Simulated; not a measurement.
# Formation energy and levels of the interstitial Li_i (void) in Al2O3 (R-3c)

Wanted: the transition levels of a interstitial in Al2O3 (R-3c), from a cell of 80 host atoms with 1 Li put in.

Program: an electronic-structure code. Level of theory: place-levels on PBEsol runs: charge-transition levels and formation energies with image-charge correction and potential alignment at the atomic sites; PAW set soft_1. Results are calculated unless marked as measured.

The experiments to compare with:

For Al2O3, alpha (corundum) (high-purity reference sample), “Multi-petahertz electron interference in Cr:Al2O3 solid-state material” (2018, pmc:5906618) quotes earlier work: band gap (optical band gap of host from absorption) 8.7 eV [literature value quoted for a high-purity sample; optical absorption edge, temperature …].

### 1. Starting point

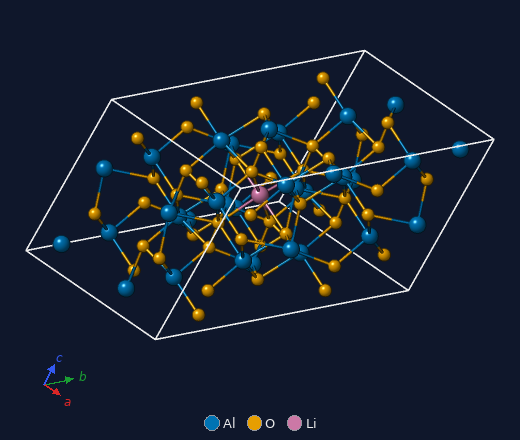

The cell as given, slightly off an axis (aluminium blue, oxygen orange, lithium pink). Bonds to atoms that aren't drawn are left out.

The cell holds 81 atoms: 32 Al, 48 O and 1 Li. Its edges and angles: a = 10.278 Å, b = 10.278 Å, c = 10.278 Å, α = 55.3°, β = 55.3°, γ = 55.3°. It derives from Al2O3 (space group R-3c). Nearest the centre at fractional (0.495, 0.496, 0.009): Li81 at 0.00 Å, Al63 at 1.93 Å, Al12 at 1.93 Å, O47 at 1.93 Å, O10 at 1.93 Å, O59 at 1.98 Å, O28 at 1.98 Å, O75 at 2.04 Å.

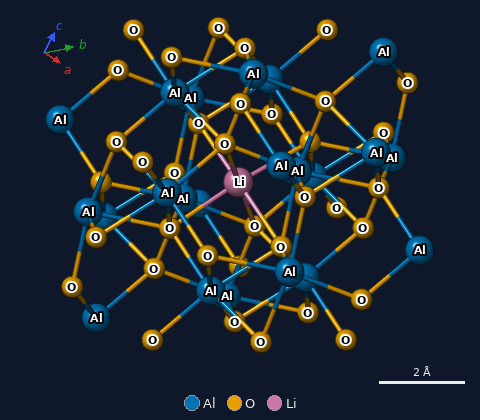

The atoms within 5 Å of the centre.

Coordinates:

```xyz
81
Lattice="4.7733 2.7559 8.6752 -4.7733 2.7559 8.6752 0.0000 -5.5117 8.6752" Properties=species:S:1:pos:R:3 pbc="T T T"
Al    0.0000    0.0000    8.4317
Al    0.0000    0.0000   11.0876
Al    0.0000    0.0000    1.9253
Al    0.0000    0.0000    4.5811
O     0.9268   -1.3779    5.4220
O     1.6567    0.1137    7.5908
O    -1.6567   -0.1137    5.4220
O     0.7299    1.4916    5.4220
O    -0.7299   -1.4916    7.5908
O    -0.9268    1.3779    7.5908
Al    0.0000   -2.7559   12.7694
Al    0.0000   -2.7559   15.4252
Al    0.0000   -2.7559    6.2629
Al    0.0000   -2.7559    8.9188
O     0.9268   -4.1338    9.7597
O     1.6567   -2.6422   11.9285
O    -1.6567   -2.8696    9.7597
O     0.7299   -1.2642    9.7597
O    -0.7299   -4.2475   11.9285
O    -0.9268   -1.3779   11.9285
Al   -2.3867    1.3779   12.7694
Al   -2.3867    1.3779   15.4252
Al   -2.3867    1.3779    6.2629
Al   -2.3867    1.3779    8.9188
O    -1.4598    0.0000    9.7597
O    -0.7299    1.4916   11.9285
O    -4.0434    1.2642    9.7597
O    -1.6567    2.8696    9.7597
O    -3.1166   -0.1137   11.9285
O    -3.3135    2.7559   11.9285
Al   -2.3867   -1.3779   17.1070
Al   -2.3867   -1.3779   19.7628
Al   -2.3867   -1.3779   10.6005
Al   -2.3867   -1.3779   13.2564
O    -1.4598   -2.7559   14.0973
O    -0.7299   -1.2642   16.2661
O    -4.0434   -1.4916   14.0973
O    -1.6567    0.1137   14.0973
O    -3.1166   -2.8696   16.2661
O    -3.3135    0.0000   16.2661
Al    2.3867    1.3779   12.7694
Al    2.3867    1.3779   15.4252
Al    2.3867    1.3779    6.2629
Al    2.3867    1.3779    8.9188
O     3.3135    0.0000    9.7597
O     4.0434    1.4916   11.9285
O     0.7299    1.2642    9.7597
O     3.1166    2.8696    9.7597
O     1.6567   -0.1137   11.9285
O     1.4598    2.7559   11.9285
Al    2.3867   -1.3779   17.1070
Al    2.3867   -1.3779   19.7628
Al    2.3867   -1.3779   10.6005
Al    2.3867   -1.3779   13.2564
O     3.3135   -2.7559   14.0973
O     4.0434   -1.2642   16.2661
O     0.7299   -1.4916   14.0973
O     3.1166    0.1137   14.0973
O     1.6567   -2.8696   16.2661
O     1.4598    0.0000   16.2661
Al    0.0000    2.7559   17.1070
Al    0.0000    2.7559   19.7628
Al    0.0000    2.7559   10.6005
Al    0.0000    2.7559   13.2564
O     0.9268    1.3779   14.0973
O     1.6567    2.8696   16.2661
O    -1.6567    2.6422   14.0973
O     0.7299    4.2475   14.0973
O    -0.7299    1.2642   16.2661
O    -0.9268    4.1338   16.2661
Al    0.0000    0.0000   21.4446
Al    0.0000    0.0000   24.1004
Al    0.0000    0.0000   14.9382
Al    0.0000    0.0000   17.5940
O     0.9268   -1.3779   18.4349
O     1.6567    0.1137   20.6037
O    -1.6567   -0.1137   18.4349
O     0.7299    1.4916   18.4349
O    -0.7299   -1.4916   20.6037
O    -0.9268    1.3779   20.6037
Li   -0.0052    2.6795    8.6753
```

Known beforehand: the electronic dielectric constant, (3.29, 3.29, 3.26), and the static one, (9.66, 9.66, 11.75), from a response run on this crystal (DFPT, PBEsol) at that run's own cell.

The cell's shortest repeat is 9.5 Å.

### 2. The runs of each charge state

Levels follow from differences of total energies between charge states, each relaxed by itself.

Each atom starts 0.05 Å or so off its site in a random direction. Forces are taken at one point at (¼, ¼, ¼). The cell holds 1 electron fewer than the neutral one, with a uniform background that keeps it neutral on the whole.

The sampling was tested on the host first: at the k-points planned (1x1x1 shifted 0.25 0.25 0.25) its energy lies 0.004 eV an atom from the dense-mesh value, under the bound of 0.02 eV set for this test; that bounds the host's error, not the defect's.

One state's input; the others differ in charge, spin, start and seed, and in occupations where the table says so.

File qp1.relax/input.yaml:

```yaml
crystal:
  lattice:
    - [2.38665266, 1.37793456, 4.33762254]
    - [-2.38665266, 1.37793456, 4.33762254]
    - [0.0, -2.75586912, 4.33762254]
  atoms:
    - { symbol: Al, position: [0.6479532, 0.6479532, 0.6479532] }
    - { symbol: Al, position: [0.8520468, 0.8520468, 0.8520468] }
    - { symbol: Al, position: [0.1479532, 0.1479532, 0.1479532] }
    - { symbol: Al, position: [0.3520468, 0.3520468, 0.3520468] }
    - { symbol: O, position: [0.44416831, 0.05583169, 0.75] }
    - { symbol: O, position: [0.94416831, 0.25, 0.55583169] }
    - { symbol: O, position: [0.05583169, 0.75, 0.44416831] }
    - { symbol: O, position: [0.75, 0.44416831, 0.05583169] }
    - { symbol: O, position: [0.25, 0.55583169, 0.94416831] }
    - { symbol: O, position: [0.55583169, 0.94416831, 0.25] }
  supercell: [2, 2, 2]
  defects:
    - { interstitial: { symbol: Li, position: [0.494839, 0.495925, 0.009237] } }
total_charge: 1
basis:
  ecutwfc: 420
  xc_grid: 2
hamiltonian:
  xc: pbesol
  pseudopotentials: { kind: paw, paw: { folder: soft_1 }, xc_functional: pbe }
kpoints:
  mp_grid: { grid: [1, 1, 1], shift: [0.25, 0.25, 0.25] }
scf:
  occupations: { method: fixed }
  max_iter: 80
output:
  forces: true
  charged_corrections: { epsilon: [3.29, 3.29, 3.26], static_epsilon: [9.66, 9.66, 11.75] }
relax:
  f_tol: 0.02
  max_steps: 80
  random_displacement: { amplitude: 0.05, seed: 5484 }
checkpoint:
  write: "../qp1.relax.run"
  compress: false
  write_wavefunctions: true
  write_every: 100000
```

On the command line:

```bash
$ dft run input.yaml --threads 4 --pin off --max-ram 7536MiB --backend cpu --events-out ev --progress --plain --runs-dir out
```

The relaxed structure is kept and the sampling changed to a 2×2×2 shifted mesh.

The run of this state that the levels use, under PBEsol:

File qp1.point/input.yaml:

```yaml
crystal:
  checkpoint: "../qp1.relax.run"
  host: checkpoint
total_charge: 1
basis:
  ecutwfc: 420
  xc_grid: 2
hamiltonian:
  xc: pbesol
  pseudopotentials: { kind: paw, paw: { folder: soft_1 }, xc_functional: pbe }
kpoints:
  mp_grid: { grid: [2, 2, 2], shift: [0.5, 0.5, 0.5] }
scf:
  occupations: { method: fermi_dirac, width: 0.01 }
  max_iter: 80
output:
  forces: true
  eigenvalues: true
  charged_corrections:
    epsilon: [3.29, 3.29, 3.26]
    static_epsilon: [9.66, 9.66, 11.75]
    defect_position: [0.494839, 0.495925, 0.009237]
  eigenstates: { localisation: true }
  populations: true
  band_densities: [{ bands: [v1, v1] }, { bands: [c1, c1] }]
  write_density: true
  write_potential: true
  volumetric_format: npy
  elf: true
checkpoint:
  read: "../qp1.relax.run"
  write: "../qp1.point.run"
  compress: false
  write_wavefunctions: false
  write_every: 100000
```

Relaxations under PBEsol at one point at (¼, ¼, ¼); times on 4 threads of Arm Neoverse V1, shared host:

| charge | moment (μB) | occupations | outcome | steps | largest displacement against the far atoms (Å) | time |
| --- | --- | --- | --- | --- | --- | --- |
| 0 | 1 | fixed | converged | 6 | 0.23 | 93 s |
| +1 | 0 | fixed | converged | 5 | 0.22 | 43 s |

Single points under PBEsol at a 2×2×2 shifted mesh; times on 4 threads of Arm Neoverse V1, shared host:

| charge | moment (μB) | occupations | outcome | time |
| --- | --- | --- | --- | --- |
| 0 | 1 | fermi-dirac | converged | 73 s |
| +1 | 0 | fermi-dirac | converged | 79 s |

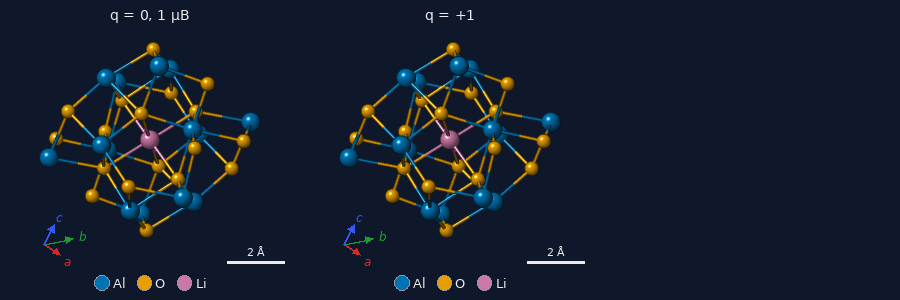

The structures near the centre after relaxation with PBEsol, by charge.

Distances (Å) from Li81 to the nearest atoms after relaxation with PBEsol:

| charge | moment (μB) | 1. | 2. | 3. | 4. | 5. | 6. |
| --- | --- | --- | --- | --- | --- | --- | --- |
| 0 | 1 | O 1.94 | O 1.94 | O 1.94 | O 1.94 | O 1.94 | O 1.94 |
| +1 | 0 | O 1.94 | O 1.94 | O 1.94 | O 1.94 | O 1.94 | O 1.94 |

### 3. Levels against the band edges, PBEsol

A charged cell interacts with its images and the background, and its potential has another zero than the host's. place-levels removes the first by a point-charge model, screened by the static dielectric constant since the ions have relaxed around the charge, and the second by comparing potentials at atoms far from the defect.

The host is a run of the defect-free crystal in the same cutoffs, grids and k-points, so that basis and sampling errors cancel in part in the differences. The host is run in a cell of 10 atoms on a matching mesh. Its band edges are searched through the zone by a band path, so the gap is smaller than, or equal to, that on the mesh. Chemical potentials are energies per atom of Li (bcc), run with the same functional and cutoff.

File levels.point.yaml:

```yaml
host:
  run: host.point.run
states: [q0_M1.point.run, qp1.point.run]
geometry_from:
  q0_M1.point.run: q0_M1.relax.run
  qp1.point.run: qp1.relax.run
  host.point.run: host.relax.run
chemical_potentials:
  Li:
    energy: -202.997011
    dataset: <sha256 of the dataset>
epsilon: [3.29, 3.29, 3.26]
static_epsilon: [9.66, 9.66, 11.75]
vertical:
  - { from: qp1.point.run, to: qp1.point_neutral.run }
```

On the command line:

```bash
$ dft place-levels levels.point.yaml -- --threads 4 --pin off --max-ram 7536MiB
```

Numbers of over 12 decimals in the logs are rounded to 6 here.

Log:

```text
[... repeated set-up lines and file paths are left out, and long positions are rounded to six places ...]
(+1/0) 6.060 eV above the valence edge (+6.781 eV without the band-filling correction), in the conduction band
formation energy of charge +1: -2.863 eV with the Fermi level at the valence edge
formation energy of charge 0: +3.197 eV with the Fermi level at the valence edge
vertical +1 to 0: no energy, since no alignment is typed
  the change from vertical[0].from (qp1.point.run) to vertical[0].to (qp1.point_neutral.run): by its potential at epsilon [3.29, 3.29, 3.26] it is spread over the cell along a vector, with an rms radius of about 6.6 Å (3.8 3.8 3.8 Å across the planes of the [...]
  edges by pbesol, gap 6.038 eV; the host is sampled to repeats of 19.09 Å
  the defect's cells are sampled to repeats of 19.09 Å, like sampling
  charge +1: -44044.5287 eV with its correction of +0.290 eV, at epsilon [9.66, 9.66, 11.75], aligned at sites: +0.0610 eV, mean over 28 atomic sites at or beyond 4.77 Å from the defect at [0.4948, 0.4959, 0.0092], with +0.000000 for the charge's moments and [...]
  charge 0: +0.000 eV for its dipole among its images, +0.000 omitted
  of states[1] (qp1.point.run): it parts from the run at its places by a charge that spreads by about 3.8 Å along one vector (1.4 Å or more is wide), by its potential at epsilon [3.29, 3.29, 3.26], taken for that of held ions (one typed too small widens it), [...]
  of states[0] (q0_M1.point.run): a band-filling correction moves a carrier to the host's band edge, which changes its energy by -0.721 eV; its displacements don't fall off away from the defect: farther atoms stand 0.018 Å off the host's places. [...]
  of vertical[0].from (qp1.point.run): its displacements don't fall off away from the defect: farther atoms stand 0.017 Å off the host's places. [...]
  of vertical[0].to (qp1.point_neutral.run): its displacements don't fall off away from the defect: farther atoms stand 0.017 Å off the host's places. [...]
```

The job ended after 0.23 s (4 threads of Arm Neoverse V1, shared host).

Levels between the charges placed, in eV above the valence top:

|  | gap (eV) | (+1/0) |
| --- | --- | --- |
| PBEsol | 6.04 | 6.06 |

Corrections by state:

| charge | moment (μB) | image terms and alignment (eV) | band filling (eV) | ε used | over the lowest of its charge, as the program ranks them, band filling apart (eV) |
| --- | --- | --- | --- | --- | --- |
| +1 | 0.0 | 0.290 | - | principal values (9.66, 9.66, 11.75) | 0.000 |
| 0 | 1.0 | 0.000 | -0.721 | - | 0.000 |

The charged structures listed were also run neutral, and place-levels reads from each pair, by the potential or the spins, how wide the charge is by which they differ; that can be the carrier of either run.

| charge | rms radius (Å) | spread where it is widest against the cell (Å) | wide from (Å) | reading |
| --- | --- | --- | --- | --- |
| +1 | 6.6 | 3.81 | 1.36 | wide |

The neutral runs of these pairs need not share the spin of the lowest neutral state, and very wide values only mean spread over the cell.

From the program's caveats on the states, each cut to its opening words:

- charge +1: it parts from the run at its places by a charge that spreads by about 3.8 Å along one vector (1.4 Å or more is wide), by its potential at epsilon [3.29, 3.29, [...]
- charge +1: its displacements don't fall off away from the defect: farther atoms stand 0.017 Å off the host's places
- charge 0 (1 μB): a band-filling correction moves a carrier to the host's band edge, which changes its energy by -0.721 eV
- charge 0 (1 μB): its displacements don't fall off away from the defect: farther atoms stand 0.018 Å off the host's places
- charge 0 (1 μB): its moments are held at its close (magnetization.spin_locking), by a field of 0.425 eV a Bohr magneton, and its energy and levels are of the state that this [...]

Chemical potentials of the elements' reference phases, run alike. Formation energy by charge state (elemental references; gap 6.04 eV):

| charge | at valence top (eV) | at conduction bottom (eV) | correction included (eV) |
| --- | --- | --- | --- |
| +1 | -2.86 | 3.18 | 0.29 |
| 0 | 3.20 | 3.20 | -0.72 |

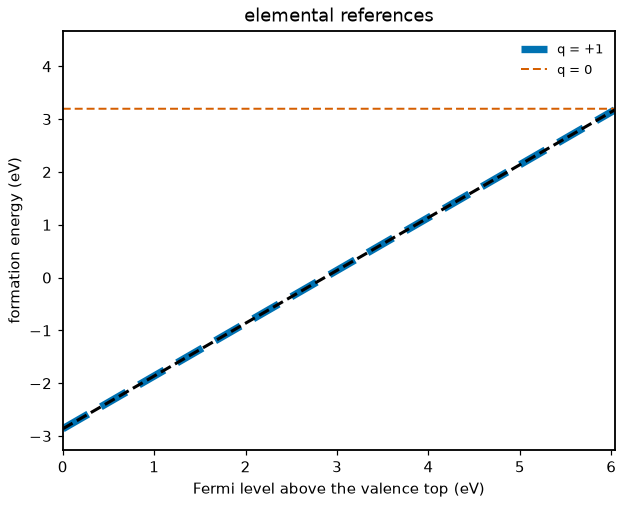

Formation energy against Fermi level; the thick line follows the lowest charge state.

The charge transition levels (eV, zero at the valence-band top of the host):

|  | conduction bottom | valence top |
| --- | --- | --- |
| Li_i (void) | 6.04 | 0.00 |

|  | level | energy (eV) |
| --- | --- | --- |
| Li_i (void) | (+1/0) | 6.06 |

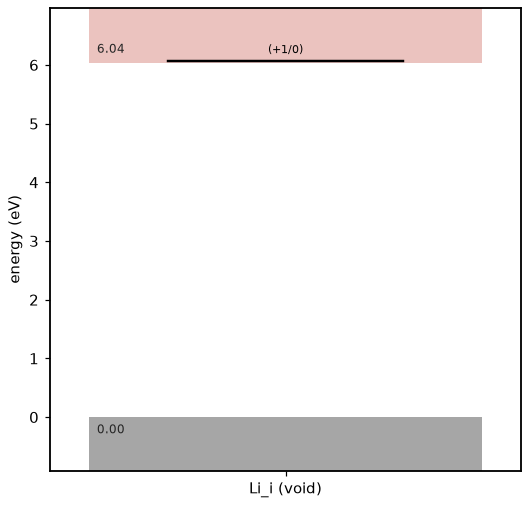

Charge transition levels. Shaded: valence and conduction bands.

### 4. The same at the relaxations' own k-points

The relaxations' own energies give the levels at their sampling, for comparison.

File levels.relax_mesh.yaml:

```yaml
host:
  run: host.relax.run
states: [q0_M1.relax.run, qp1.relax.run]
chemical_potentials:
  Li:
    energy: -202.997011
    dataset: <sha256 of the dataset>
```

On the command line:

```bash
$ dft place-levels levels.relax_mesh.yaml -- --threads 4 --pin off --max-ram 7536MiB
```

Log:

```text
[...]
formation energy of charge +1: -2.862 eV with the Fermi level at the valence edge
formation energy of charge 0: +3.199 eV with the Fermi level at the valence edge
  edges by pbesol, gap 6.036 eV; the host is sampled to repeats of 9.55 Å
[... the lines on each state left out ...]
```

The job ended after 0.09 s (4 threads).

Levels between neighbouring charges, in eV above the valence top:

|  | gap (eV) | (+1/0) |
| --- | --- | --- |
| one point at (¼, ¼, ¼) | 6.04 | 6.06 |
| a 2×2×2 shifted mesh | 6.04 | 6.06 |

Going from one point at (¼, ¼, ¼) to a 2×2×2 shifted mesh moves formation energies against the elements by up to 0.00 eV; band-filling terms, which differ between samplings, are in these energies.

### 5. Outcome

| Quantity | Value |
| --- | --- |
| gap of the host | 6.04 eV (PBEsol) |
| level (plus 1/0) | 6.06 eV above the valence top, past the conduction bottom (6.78 eV above the valence top without the band-filling term) |
| lowest of the charges placed, just above the valence top (0.02 eV) | +1 |
| lowest of the charges placed, just below the conduction bottom (0.02 eV) | +1 |
| lowest formation energy at mid-gap of the charges run, elemental references | 0.16 eV |

In words: Of the charges placed (0 and +1), +1 is the lowest from 0.02 eV above the valence top to 0.02 eV below the conduction bottom, a gap of 6.04 eV. Charges above +1 and below 0 were not placed, so these runs say nothing of levels that involve them. States placed: +1 at 0 μB; 0 at 1 μB. Other spin states or structures, where not listed, weren't placed. The program finds carriers beyond a band edge of the host and adds a band-filling term at charge 0 (-0.72 eV); steps to such a charge show no bound level, and a defect level inside a band would be read the same way. Li is taken at its element; compounds, which aren't counted here, bound the chemical potentials and would shift these formation energies. Going from one point at (¼, ¼, ¼) to a 2×2×2 shifted mesh moves formation energies against the elements by up to 0.00 eV; band-filling terms, which differ between samplings, are in these energies. Limits: PBEsol makes the gap too small and tends to spread out bound carriers; where a gas molecule sets a chemical potential or the host's formation energy, its binding is uncorrected.

Comparison with the measured values:

| quantity | measured | PBEsol |
| --- | --- | --- |
| band gap (least gap of the host; the measured gap is an optical one, which needn't be the least gap) (eV) | 8.7 | 6.04 (-2.66 eV) |

Measured values from pmc:5906618 (2018).

**Verdict.** The band gap is off by -2.66 eV: a clear miss. Local and semilocal functionals usually give gaps below the measured ones. An optical gap can lie under the band gap by the exciton's binding. Zero-point and thermal motion shift the measured gap.

[Logs are printed without paths, hosts, clocks, repeated set-up lines and the standing remarks that a program may print on its own settings, such as how far it seeks lower states.]

[Hosts, paths, dates, database ids (printed as entryN), source tags and the programs' standing remarks are cut or masked in the printed files.]

[Where a table of states has a column of steps, it counts the stored structures, which are thinned; the runs took as many ionic steps or more.]

[A defect's name tells the site on which it was built; relaxed atoms can leave that site.]

[For some hosts the program warned that the k-mesh of the response run may be too coarse for force constants and the static dielectric constant; such warnings are not shown here.]
